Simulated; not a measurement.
## one free-standing TaSe$_{2}$ layer cut from the bulk crystal (space group of the slab cell P-6m2): the states at the Fermi level

Input file:

```yaml
crystal:
  lattice:
    - [3.43000124, 0.0, 0.0]
    - [-1.71500062, 2.97046821, 0.0]
    - [0.0, 0.0, 16.35544]
  atoms:
    - { symbol: Ta, position: [0.0, 0.0, 0.5] }
    - { symbol: Se, position: [0.66666667, 0.33333333, 0.39742129] }
    - { symbol: Se, position: [0.66666667, 0.33333333, 0.60257871] }
basis:
  ecutwfc: 420
kpoints:
  mp_grid: { grid: [24, 24, 1] }
hamiltonian:
  xc: pbe
scf:
  occupations: { method: gaussian, width: 0.05 }
output:
  forces: true
  eigenvalues: true
  eigenstates:
    nscf_kmesh: { grid: [48, 48, 1] }
    top_band: c12
    de_dk: true
    localisation: true
checkpoint:
  write: ck
  compress: false
  write_wavefunctions: false
  write_every: 100000
magnetization:
  noncollinear: true
  spin_orbit: true
```

Command:

```sh
dft run input.yaml --threads 1 --pin off --max-ram 3072MiB --backend cpu --events-out ev --progress --plain --runs-dir out
```

These are results of DFT PBE, spin-orbit coupling, plane waves, PAW; levels and slopes on a dense k mesh at the converged density, not measurements. Non-magnetic. Mesh 48×48×1, interpolated with the band slopes. Cell and positions as given, without relaxation.

## 1. The sheets

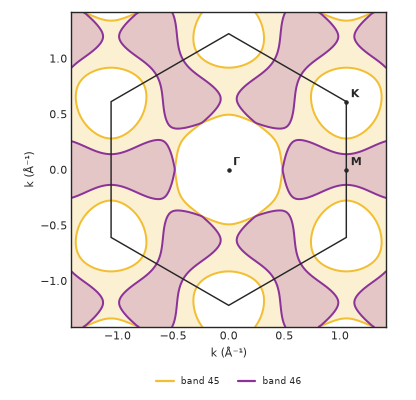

Computed Fermi surface of this layer. Contours mark where each band crosses the level; filled states are shaded.

Q: Summarise the topology of this Fermi surface.

A: Two bands cross the Fermi level.

Band 45: one hole closed contour centred at Γ (19 % of the zone) and two hole closed contours centred at K (each 8.1 % of the zone).
Band 46: three electron pockets centred at M (each 12 % of the zone).
The shape of the surface of band 46 changes its kind within 0.03 eV of this level, so small parts may appear, vanish, join or separate.

Q: How large is the density of states at the Fermi level?

A: The density of states at the Fermi level is 2.6 states/eV per primitive cell.

## 2. Shifting the Fermi level

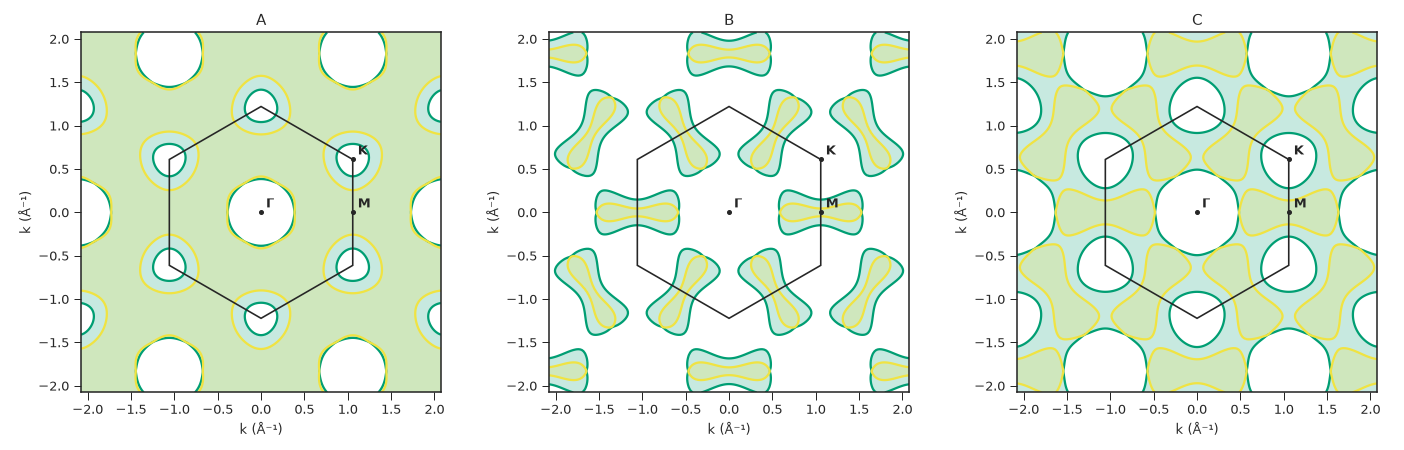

Constant-energy contours of this layer at the Fermi level, 0.25 eV below it and 0.25 eV above it, in shuffled order (rigid bands, one colour a band; states under the level are shaded).

Q: Order the panels by energy.

A: B lies 0.25 eV below, C is the Fermi surface and A lies 0.25 eV above: electron regions grow and hole regions shrink with energy.

Q: What does the calculation give for the electrons per cell that each shift takes, and for the density of states?

A: Lowering the level removes 0.59 electrons per primitive cell and raising it adds 0.51. The density of states goes from 2.2 through 2.6 to 1.5 states/eV.

## 3. Nesting

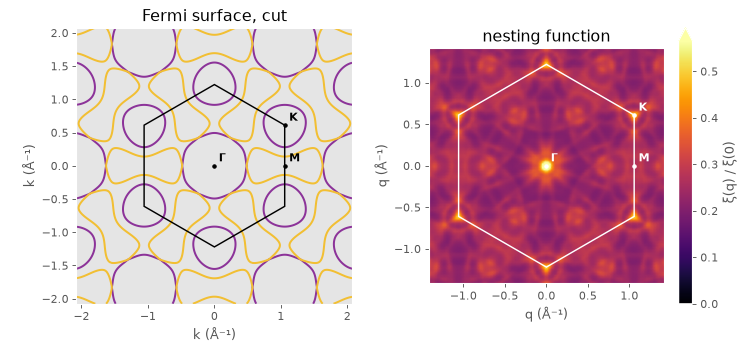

This layer: a cut of the Fermi surface and the nesting function ξ(q) = Σ δ(ε_k) δ(ε_k+q) over all sheets (each δ a Gaussian as wide as the level changes between mesh points, at least 0.03 eV; heights depend on it), both in the plane of the sheet.

Q: Where does the nesting function have its highest maximum apart from q = 0?

A: The highest maximum lies at K, at q = (0.33, 0.33, 0.00) in units of the primitive reciprocal vectors. It reaches 0.51 of the value at q = 0, against a mean of 0.26. A peak of ξ alone doesn't prove an instability there.

## 4. Spin texture

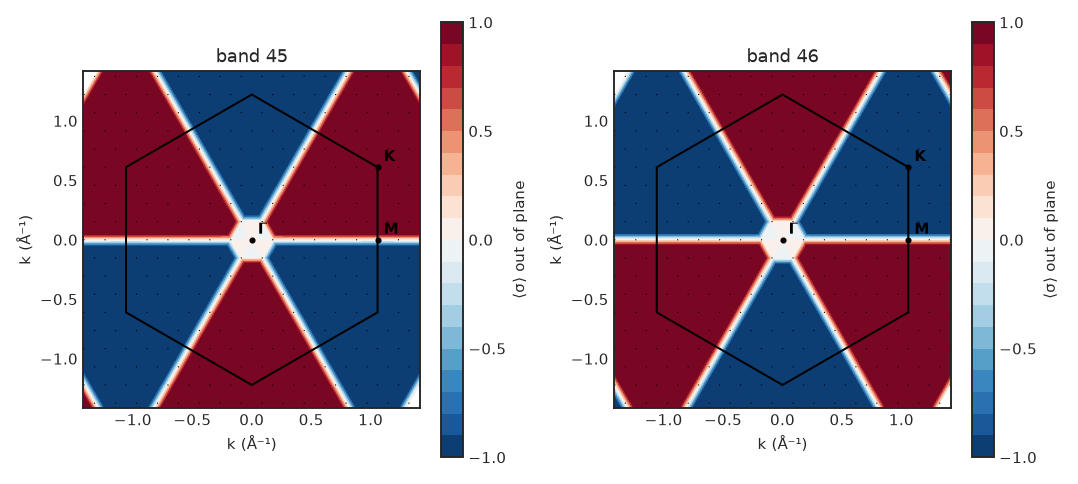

Spin texture of this layer in the plane k₃ = 0, seen along b₁ × b₂: arrows give the in-plane part of ⟨σ⟩, colours the part out of the plane.

This part used a mesh of 36×36×1 points.

Q: How is the spin locked to momentum in these bands?

A: Band 45 (it crosses the Fermi level in this plane): the spin expectation value has a mean length of 0.9, almost wholly out of the plane; its out-of-plane part is +1.0 at the labelled K point and −1.0 at the opposite point. Band 46 (it crosses the Fermi level in this plane): the spin expectation value has a mean length of 0.9, almost wholly out of the plane; its out-of-plane part is −1.0 at the labelled K point and +1.0 at the opposite point.

Q: Why are these bands spin-split?

A: The structure has no inversion centre, so spin-orbit coupling splits the pair at general k (symmetry can keep it degenerate on some lines and at time-reversal-invariant points), and the spin at −k is opposite to that at k. Bands 45 and 46 lie up to 0.38 eV apart in this plane.

## 5. Cuts and bands

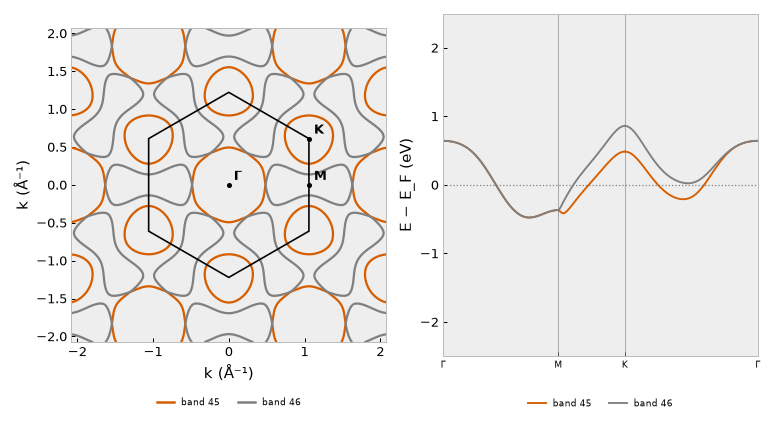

This layer: cut through the Fermi surface in the plane of the sheet, and the bands that cross the Fermi level.

Q: For each band, read its level at the labelled points (eV from the Fermi level).

A:
```json
{"band": "band 45", "Γ": "+0.64", "K": "+0.49", "M": "−0.37"}
{"band": "band 46", "Γ": "+0.64", "K": "+0.86", "M": "−0.37"}
```

Negative values are filled states.

Necks and pockets thinner than about two mesh steps aren't resolved, so separate pockets may in truth be joined.

Cost: 14 min on 1 thread of Arm Neoverse V1, on a shared host, peak memory 1.8 GiB.
